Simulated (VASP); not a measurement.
# LuH2: the relaxed cell at several levels, part 2 of 3

How close do the usual functionals, with and without dispersion, come to the cell of LuH2? Left out of this account: 1 further run (vcrelax: it diverged and was aborted). LASPH is on for some levels and off for others; the table marks which. The start is a cell from a database of measured crystal structures.

VASP 6.6.1, plane waves and PAW; the level of theory is named at each step.

Still holding for the runs below: The data set Lu_3 holds the 4f electrons frozen in the core, so no f bands or f moments appear. This run has no spin polarisation. Its electron count is odd, so without a moment it is a metal by construction. The k-mesh is coarse for a metal.

So far. Step 2 (Relaxation with LDA): It ends with forces that vanish by symmetry and a pressure of -0.01 GPa. The volume lies -6.5 % from that of the database's start, which holds the thermal and zero-point expansion of its experiment. LDA is known to overbind. The conventional cell has a = 4.921 Å.

## (3) Relaxation with PBEsol

This step: PBEsol, 4f electrons in the core; plane waves and PAW (Lu_3, H) (VASP 6.6.1).

PBEsol restores the gradient expansion of exchange and is tuned for the cells of solids.

INCAR reads:

```
SYSTEM = LuH2
PREC = Accurate
ENCUT = 520
EDIFF = 1E-06
NELM = 100
ISMEAR = -1
SIGMA = 0.05
LREAL = .FALSE.
ALGO = Normal
GGA = PS
NBANDS = 11
LORBIT = 11
LWAVE = .FALSE.
LCHARG = .FALSE.
KPAR = 4
IBRION = 2
NSW = 60
ISIF = 3
EDIFFG = -0.01
```

POSCAR reads:

```
LuH2
1.0
    0.0000000000      2.5165000000      2.5165000000
    2.5165000000      0.0000000000      2.5165000000
    2.5165000000      2.5165000000      0.0000000000
Lu H
1 2
Direct
    0.0000000000      0.0000000000      0.0000000000
    0.2500000000      0.2500000000      0.2500000000
    0.7500000000      0.7500000000      0.7500000000
```

KPOINTS reads:

```
Automatic mesh
0
Gamma
7 7 7
0 0 0
```

The projector-augmented-wave data sets are Lu_3 and H (PBE family, release 64).

Started as:

```console
mpirun -np 4 vasp_std
```

What it wrote:

```text
[banner, memory and clock lines left out]
running    4 mpi-ranks, on    1 nodes
 distrk:  each k-point on    1 cores,    4 groups
 distr:  one band on    1 cores,    1 groups

 POSCAR found type information on POSCAR LuH
 POSCAR found :  2 types and       3 ions
 [... a notice as in an earlier step ...]

 LDA part: xc-table for (Slater+PW92), standard interpolation
 POSCAR, INCAR and KPOINTS ok, starting setup
 FFT: planning ... GRIDC
 FFT: planning ... GRID_SOFT
 FFT: planning ... GRID
 WAVECAR not read
 entering main loop
       N       E                     dE             d eps       ncg     rms          rms(c)
DAV:   1     0.169498659847E+02    0.16950E+02   -0.52303E+03   690   0.106E+03
DAV:   2    -0.134389032311E+02   -0.30389E+02   -0.29562E+02   714   0.432E+02
DAV:   3    -0.142268955732E+02   -0.78799E+00   -0.78632E+00   697   0.515E+01
DAV:   4    -0.142324973655E+02   -0.56018E-02   -0.55999E-02   698   0.218E+00
DAV:   5    -0.142325219297E+02   -0.24564E-04   -0.24555E-04   675   0.119E-01    0.245E+01
DAV:   6    -0.138007684786E+02    0.43175E+00   -0.34822E-01   716   0.899E+00    0.153E+01
DAV:   7    -0.137091635468E+02    0.91605E-01   -0.53790E-01   713   0.107E+01    0.183E+00
DAV:   8    -0.136967049273E+02    0.12459E-01   -0.57557E-02   730   0.377E+00    0.240E-01
DAV:   9    -0.136964413054E+02    0.26362E-03   -0.21128E-03   705   0.589E-01    0.816E-02
DAV:  10    -0.137151187285E+02   -0.18677E-01   -0.17965E-04   722   0.171E-01    0.221E-01
DAV:  11    -0.136964343441E+02    0.18684E-01   -0.20535E+01   564   0.394E+00    0.838E-02
DAV:  12    -0.136964341742E+02    0.16987E-06   -0.16800E-05   711   0.637E-02    0.115E-02
DAV:  13    -0.136964347980E+02   -0.62385E-06   -0.45879E-07   288   0.739E-03
   1 F= -.13696435E+02 E0= -.13695052E+02  d E =-.136964E+02
 curvature:   0.00 expect dE= 0.000E+00 dE for cont linesearch  0.000E+00
 trial: gam= 0.00000 g(F)=  0.713E-47 g(S)=  0.313E-01 ort = 0.000E+00 (trialstep = 0.100E+01)
 search vector abs. value=  0.313E-01
 bond charge predicted
       N       E                     dE             d eps       ncg     rms          rms(c)
DAV:   1    -0.137598727965E+02   -0.63439E-01   -0.14429E+00   440   0.385E+01    0.183E+00
DAV:   2    -0.137285104331E+02    0.31362E-01   -0.58609E-02   679   0.441E+00    0.101E+00
DAV:   3    -0.137142649966E+02    0.14245E-01   -0.36478E-02   683   0.444E+00    0.537E-01
DAV:   4    -0.137141921306E+02    0.72866E-04   -0.10781E-03   644   0.363E-01    0.355E-01
DAV:   5    -0.137141466402E+02    0.45490E-04   -0.32031E-04   631   0.166E-01    0.471E-02
DAV:   6    -0.137141426457E+02    0.39945E-05   -0.98454E-06   628   0.330E-02    0.193E-02
DAV:   7    -0.137141404909E+02    0.21548E-05   -0.50532E-06   693   0.462E-02    0.213E-03
DAV:   8    -0.137141404452E+02    0.45647E-07   -0.12610E-07   265   0.535E-03
   2 F= -.13714140E+02 E0= -.13712790E+02  d E =-.177056E-01
 trial-energy change:   -0.017706  1 .order   -0.017414   -0.031310   -0.003518
 step:   1.1182(harm=  1.1266)  dis= 0.00000  next Energy=   -13.714349 (dE=-0.179E-01)
 bond charge predicted
       N       E                     dE             d eps       ncg     rms          rms(c)
DAV:   1    -0.137149936479E+02   -0.85316E-03   -0.19895E-02   440   0.448E+00    0.225E-01
DAV:   2    -0.137145515787E+02    0.44207E-03   -0.85039E-04   693   0.553E-01    0.125E-01
DAV:   3    -0.137143514034E+02    0.20018E-03   -0.49953E-04   672   0.529E-01    0.635E-02
DAV:   4    -0.137143507178E+02    0.68557E-06   -0.15431E-05   616   0.426E-02    0.354E-02
DAV:   5    -0.137143509561E+02   -0.23824E-06   -0.23545E-06   408   0.200E-02
   3 F= -.13714351E+02 E0= -.13713005E+02  d E =-.179162E-01
 curvature:  -0.56 expect dE=-0.454E-07 dE for cont linesearch -0.454E-07
 trial: gam=-0.00161 g(F)=  0.133E-49 g(S)=  0.810E-07 ort = 0.504E-04 (trialstep = 0.102E+01)
 search vector abs. value=  0.100E-09
 reached required accuracy - stopping structural energy minimisation
```

It took 9.2 s on 4 MPI ranks of AMD EPYC 7R43, shared host; peak memory 0.53 GiB.

Parts of OUTCAR (step 3):

```text
The static configuration has the point symmetry O_h .

 Found     20 irreducible k-points:

   NELECT =      11.0000    total number of electrons

 E-fermi :   3.0213

 k-point     1 :       0.0000    0.0000    0.0000
  band No.  band energies     occupation
      1     -23.1230      2.00000
      2     -23.1230      2.00000
      3     -23.1230      2.00000
      4      -6.2771      2.00000
      5       2.3975      1.99999
      6       4.6581      0.00000
      7       4.6581      0.00000
      8       4.6581      0.00000
      9       7.6527      0.00000
     10       7.6527      0.00000
    ...

 k-point     2 :       0.1429    0.0000    0.0000
  band No.  band energies     occupation
      1     -23.2274      2.00000
      2     -23.1356      2.00000
      3     -23.1356      2.00000
      4      -5.7834      2.00000
      5       0.9244      2.00000
      6       4.8992      0.00000
      7       4.8992      0.00000
      8       6.6805      0.00000
      9       7.3690      0.00000
     10       7.3690      0.00000
    ...

  Total       -0.0012956     -0.0012956     -0.0012956      0.0000000     -0.0000000      0.0000000
  in kB       -0.0680396     -0.0680396     -0.0680396      0.0000000     -0.0000000      0.0000000
  external PRESSURE =      -0.0680396 kB  Pullay stress =       0.0000000 kB

  energy-cutoff  :      520.00
  volume of cell :       30.51
      direct lattice vectors                 reciprocal lattice vectors
    -0.000000000  2.480043934  2.480043934    -0.201609332  0.201609332  0.201609332
     2.480043934 -0.000000000  2.480043934     0.201609332 -0.201609332  0.201609332
     2.480043934  2.480043934 -0.000000000     0.201609332  0.201609332 -0.201609332

 POSITION                                       TOTAL-FORCE (eV/Angst)
 -----------------------------------------------------------------------------------
      0.00000      0.00000      0.00000        -0.000000     -0.000000      0.000000
      1.24002      1.24002      1.24002         0.000000      0.000000      0.000000
      3.72007      3.72007      3.72007        -0.000000     -0.000000     -0.000000
 -----------------------------------------------------------------------------------
    total drift:                               -0.000000     -0.000000      0.000000

  FREE ENERGIE OF THE ION-ELECTRON SYSTEM (eV)
  ---------------------------------------------------
  free  energy   TOTEN  =       -13.7143509561 eV

  energy  without entropy=      -13.7116586317  energy(sigma->0) =      -13.71300479

 total charge
# of ion       s       p       d       tot
------------------------------------------
    1        0.361   6.688   1.165   8.214
    2        0.563   0.008   0.000   0.572
    3        0.563   0.008   0.000   0.572
--------------------------------------------------
tot          1.487   6.705   1.165   9.357

[... 8 parts as in an earlier step ...]

[... 5 further parts left out ...]
```

CONTCAR:

```
LuH2
   1.00000000000000
    -0.0000000000000000    2.4800439338944700    2.4800439338944700
     2.4800439338944700   -0.0000000000000000    2.4800439338944700
     2.4800439338944700    2.4800439338944700   -0.0000000000000000
  Lu              H
     1     2
Direct
     0.0000000000000000    0.0000000000000000    0.0000000000000000
     0.2500000000000000    0.2500000000000000    0.2500000000000000
     0.7500000000000000    0.7500000000000000    0.7500000000000000
```

The PAW data sets were made with PBE, which is usual practice but a small mismatch for other functionals.

The steps of the relaxation:

```
step  energy less that of the first step (eV)  largest force (eV/Å)  pressure (GPa)  volume (Å³)
   1                                   0.0000                0.0000           -4.05        31.87
   2                                  -0.0177                0.0000           -0.47        30.65
   3                                  -0.0179                0.0000           -0.01        30.51
```

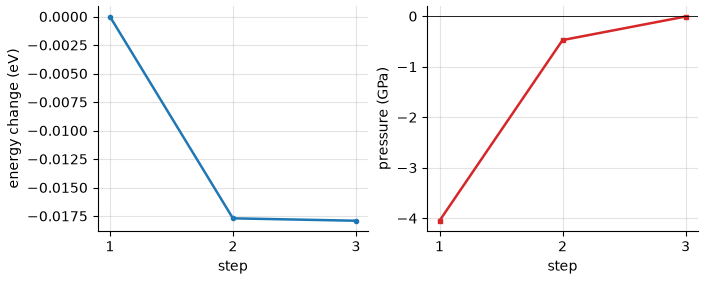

Energy and pressure along the relaxation.

```
conventional cell, symmetrised  before  after  change
                         a (Å)   5.033  4.960  -1.4 %
                         b (Å)   5.033  4.960  -1.4 %
                         c (Å)   5.033  4.960  -1.4 %
              volume (Å³/atom)   10.62  10.17  -4.3 %
```

The relaxed structure:

```
Lu H
1.0
     0.00000    2.48004    2.48004
     2.48004    0.00000    2.48004
     2.48004    2.48004    0.00000
Lu H
1 2
Direct
  0.00000 0.00000 0.00000
  0.25000 0.25000 0.25000
  0.75000 0.75000 0.75000
```

This step gave:

* free energy (TOTEN): -13.71 eV
* energy at zero smearing: -13.71 eV
* Fermi energy: 3.021 eV
* pressure: -0.006804 GPa
* SCF cycles over all ionic steps: 26

It ends at 10.17 Å³/atom, -4.3 % from the start, with -0.01 GPa left. The conventional cell has a = 4.960 Å.

## (4) Relaxation with r2SCAN

This step: r2SCAN, 4f electrons in the core; plane waves and PAW (Lu_3, H) (VASP 6.6.1).

r2SCAN adds the kinetic-energy density, costs more than a GGA and is run with LASPH.

INCAR: that of step 3 with these lines changed.

```diff
@@ -9,3 +9,4 @@
 ALGO = Normal
-GGA = PS
+METAGGA = R2SCAN
+LASPH = .TRUE.
 NBANDS = 11
```

POSCAR is that of step 3.

KPOINTS is that of step 3.

Started as:

```console
mpirun -np 4 vasp_std
```

What it wrote:

```text
[banner, memory and clock lines left out]
running    4 mpi-ranks, on    1 nodes
[...]
[... a notice as in an earlier step ...]

 LDA part: xc-table for (None), standard interpolation
 POSCAR, INCAR and KPOINTS ok, starting setup
[...]
entering main loop
       N       E                     dE             d eps       ncg     rms          rms(c)
DAV:   1    -0.187118850820E+02   -0.18712E+02   -0.53223E+03   637   0.109E+03
DAV:   2    -0.480567697140E+02   -0.29345E+02   -0.28181E+02   717   0.406E+02
DAV:   3    -0.489623884293E+02   -0.90562E+00   -0.90217E+00   709   0.648E+01
DAV:   4    -0.489693912671E+02   -0.70028E-02   -0.70016E-02   671   0.240E+00
[...]
DAV:  10    -0.473569244947E+02    0.91655E-04   -0.45060E-04   705   0.279E-01    0.840E-02
DAV:  11    -0.473569420263E+02   -0.17532E-04   -0.35800E-05   687   0.620E-02    0.111E-02
DAV:  12    -0.473569428324E+02   -0.80611E-06   -0.80543E-07   330   0.179E-02
   1 F= -.47356943E+02 E0= -.47355570E+02  d E =-.473569E+02
[...]
DAV:   3    -0.473644178831E+02    0.50234E-02   -0.12968E-02   692   0.280E+00    0.318E-01
DAV:   4    -0.473644288700E+02   -0.10987E-04   -0.42202E-04   625   0.233E-01    0.252E-01
[...]
DAV:   9    -0.473643329179E+02   -0.21375E-05   -0.67500E-08   259   0.371E-03    0.133E-03
DAV:  10    -0.473643316493E+02    0.12685E-05   -0.33966E-08   253   0.700E-03    0.294E-04
DAV:  11    -0.473643314241E+02    0.22530E-06   -0.12776E-08   256   0.191E-03
   2 F= -.47364331E+02 E0= -.47362978E+02  d E =-.738859E-02
 trial-energy change:   -0.007389  1 .order   -0.006711   -0.012485   -0.000937
 step:   1.0591(harm=  1.0811)  dis= 0.00000  next Energy=   -47.364359 (dE=-0.742E-02)
[...]
N       E                     dE             d eps       ncg     rms          rms(c)
DAV:   1    -0.473644232961E+02   -0.91647E-04   -0.19880E-03   446   0.141E+00    0.763E-02
DAV:   2    -0.473644126179E+02    0.10678E-04   -0.95924E-05   696   0.188E-01    0.356E-02
DAV:   3    -0.473644148441E+02   -0.22262E-05   -0.46026E-05   684   0.167E-01    0.191E-02
DAV:   4    -0.473644142790E+02    0.56514E-06   -0.14688E-06   404   0.139E-02
   3 F= -.47364414E+02 E0= -.47363062E+02  d E =-.747145E-02
[...]
reached required accuracy - stopping structural energy minimisation
```

Wall time 40 s (4 MPI ranks); peak memory 0.55 GiB; 2.6 min of CPU time.

OUTCAR, selected parts (step 4):

```text
  Total       -0.0094517     -0.0094517     -0.0094517     -0.0000000     -0.0000000     -0.0000000
  in kB       -0.4876818     -0.4876818     -0.4876818     -0.0000000     -0.0000000     -0.0000000
  external PRESSURE =      -0.4876818 kB  Pullay stress =       0.0000000 kB

 POSITION                                       TOTAL-FORCE (eV/Angst)
 -----------------------------------------------------------------------------------
      0.00000      0.00000      0.00000         0.000000     -0.000000      0.000000
      1.24735      1.24735      1.24735        -0.000000     -0.000000     -0.000000
      3.74204      3.74204      3.74204        -0.000000      0.000000      0.000000
 -----------------------------------------------------------------------------------
    total drift:                               -0.000000     -0.000000      0.000000

  FREE ENERGIE OF THE ION-ELECTRON SYSTEM (eV)
  ---------------------------------------------------
  free  energy   TOTEN  =       -47.3644142790 eV

  energy  without entropy=      -47.3617091875  energy(sigma->0) =      -47.36306173

[... 2 parts as in an earlier step ...]

[... 2 further parts left out ...]
[key lines of the parts left out:]
E-fermi :   3.1698
```

Relaxation path:

```
step  energy less that of the first step (eV)  largest force (eV/Å)  pressure (GPa)  volume (Å³)
   1                                   0.0000                0.0000           -2.56        31.87
   2                                  -0.0074                0.0000           -0.20        31.10
   3                                  -0.0075                0.0000           -0.05        31.05
```

```
conventional cell, symmetrised  before  after  change
                         a (Å)   5.033  4.989  -0.9 %
                         b (Å)   5.033  4.989  -0.9 %
                         c (Å)   5.033  4.989  -0.9 %
              volume (Å³/atom)   10.62  10.35  -2.6 %
```

Final coordinates:

```
Lu H
1.0
     0.00000    2.49470    2.49470
     2.49470    0.00000    2.49470
     2.49470    2.49470    0.00000
Lu H
1 2
Direct
  0.00000 0.00000 0.00000
  0.25000 0.25000 0.25000
  0.75000 0.75000 0.75000
```

It ends at 10.35 Å³/atom, -2.6 % from the start, with -0.05 GPa left. The conventional cell has a = 4.989 Å.

## (5) Relaxation with r2SCAN + rVV10

This step: r2SCAN with rVV10, 4f electrons in the core; plane waves and PAW (Lu_3, H) (VASP 6.6.1).

LUSE_VDW switches on a nonlocal correlation term for dispersion.

INCAR: that of step 4 with these lines changed.

```diff
@@ -10,2 +10,6 @@
 METAGGA = R2SCAN
+LUSE_VDW = .TRUE.
+IVDW_NL = 2
+BPARAM = 11.95
+CPARAM = 0.0093
 LASPH = .TRUE.
```

POSCAR is that of step 4.

KPOINTS is that of step 4.

Started as:

```console
mpirun -np 4 vasp_std
```

What it wrote:

```text
[banner, memory and clock lines left out]
running    4 mpi-ranks, on    1 nodes
[...]
|                                                                             |
|               ----> ADVICE to this user running VASP <----                  |
|                                                                             |
|     You have switched on vdW-DFT.                                           |
|     This routine was written and supplied by Jiri Klimes. We recommend      |
|     that you carefully read and cite the following publications:            |
|       J. Klimes, D.R. Bowler, A. Michelides                                 |
|          J. Phys.: Cond Matt. 22 022201 (2010)                              |
|       J. Klimes, D.R. Bowler, A. Michelides                                 |
|          Phys. Rev. B. 83, 195131 (2011)                                    |
|     and references therein.                                                 |
|                                                                             |

[...]
DAV:   2    -0.471106396760E+02    0.22164E-04   -0.14956E-04   702   0.233E-01    0.451E-02
Total rVV10 correction in eV:      0.2534983    13.5564638
Total rVV10 correction in eV:      0.2534983    13.5564638
Total rVV10 correction in eV:      0.2534983    13.5564638
Total rVV10 correction in eV:      0.2534983    13.5564638
DAV:   3    -0.471106393840E+02    0.29202E-06   -0.72047E-05   678   0.209E-01    0.241E-02
Total rVV10 correction in eV:      0.2534942    13.5564638
Total rVV10 correction in eV:      0.2534942    13.5564638
Total rVV10 correction in eV:      0.2534942    13.5564638
Total rVV10 correction in eV:      0.2534942    13.5564638
DAV:   4    -0.471106387451E+02    0.63885E-06   -0.22940E-06   424   0.173E-02
Total rVV10 correction in eV:      0.2534869    13.5564638
Total rVV10 correction in eV:      0.2534869    13.5564638
Total rVV10 correction in eV:      0.2534869    13.5564638
Total rVV10 correction in eV:      0.2534869    13.5564638
Total rVV10 correction in eV:      0.2534859    13.5564638
Total rVV10 correction in eV:      0.2534859    13.5564638
Total rVV10 correction in eV:      0.2534859    13.5564638
Total rVV10 correction in eV:      0.2534859    13.5564638
   3 F= -.47110639E+02 E0= -.47109290E+02  d E =-.115448E-01
[...]
reached required accuracy - stopping structural energy minimisation
```

Run time: 96 s. Hardware: 4 MPI ranks; peak memory 0.94 GiB.

OUTCAR, selected parts (step 5):

```text
  Total       -0.0104539     -0.0104539     -0.0104539     -0.0000000     -0.0000000     -0.0000000
  in kB       -0.5429477     -0.5429477     -0.5429477     -0.0000000     -0.0000000     -0.0000000
  external PRESSURE =      -0.5429477 kB  Pullay stress =       0.0000000 kB

 POSITION                                       TOTAL-FORCE (eV/Angst)
 -----------------------------------------------------------------------------------
      0.00000      0.00000      0.00000         0.000000     -0.000000     -0.000000
      1.24462      1.24462      1.24462        -0.000000     -0.000000     -0.000000
      3.73386      3.73386      3.73386         0.000000      0.000000      0.000000
 -----------------------------------------------------------------------------------
    total drift:                               -0.000000     -0.000000      0.000000

  FREE ENERGIE OF THE ION-ELECTRON SYSTEM (eV)
  ---------------------------------------------------
  free  energy   TOTEN  =       -47.1106387451 eV

  energy  without entropy=      -47.1079404741  energy(sigma->0) =      -47.10928961

[... 2 parts as in an earlier step ...]

[... 2 further parts left out ...]
[key lines of the parts left out:]
E-fermi :   3.1678
```

Relaxation path:

```
step  energy less that of the first step (eV)  largest force (eV/Å)  pressure (GPa)  volume (Å³)
   1                                   0.0000                0.0000           -3.20        31.87
   2                                  -0.0114                0.0000           -0.24        30.90
   3                                  -0.0115                0.0000           -0.05        30.85
```

```
conventional cell, symmetrised  before  after  change
                         a (Å)   5.033  4.978  -1.1 %
                         b (Å)   5.033  4.978  -1.1 %
                         c (Å)   5.033  4.978  -1.1 %
              volume (Å³/atom)   10.62  10.28  -3.2 %
```

The relaxed structure:

```cif
data_structure
_symmetry_space_group_name_H-M 'P 1'
_symmetry_Int_Tables_number 1
_cell_length_a 3.5203
_cell_length_b 3.5203
_cell_length_c 3.5203
_cell_angle_alpha 60.000
_cell_angle_beta 60.000
_cell_angle_gamma 60.000
_cell_volume 30.85
loop_
_atom_site_label
_atom_site_type_symbol
_atom_site_fract_x
_atom_site_fract_y
_atom_site_fract_z
_atom_site_occupancy
Lu1 Lu 0.00000 0.00000 0.00000 1
H2 H 0.25000 0.25000 0.25000 1
H3 H 0.75000 0.75000 0.75000 1
```

It ends at 10.28 Å³/atom, -3.2 % from the start, with -0.05 GPa left. The conventional cell has a = 4.978 Å. Against plain r2SCAN, the dispersion term moves a by -0.2 %.

(Continued in part 3 of 3.)

[Lines on the potential files, build, host, timing and source positions are cut from VASP's logs without a mark.]

[Logs are printed without paths, hosts, clocks, repeated set-up lines and the standing remarks that a program may print on its own settings, such as how far it seeks lower states.]

[Hosts, paths, dates, database ids (printed as entryN), source tags and the programs' standing remarks are cut or masked in the printed files.]

[A measured line is paired with the nearest computed mode of its activity, which favours agreement.]

[In band tables of VASP the shares of atoms and orbitals are scaled to a sum of 1 inside the atoms' spheres.]
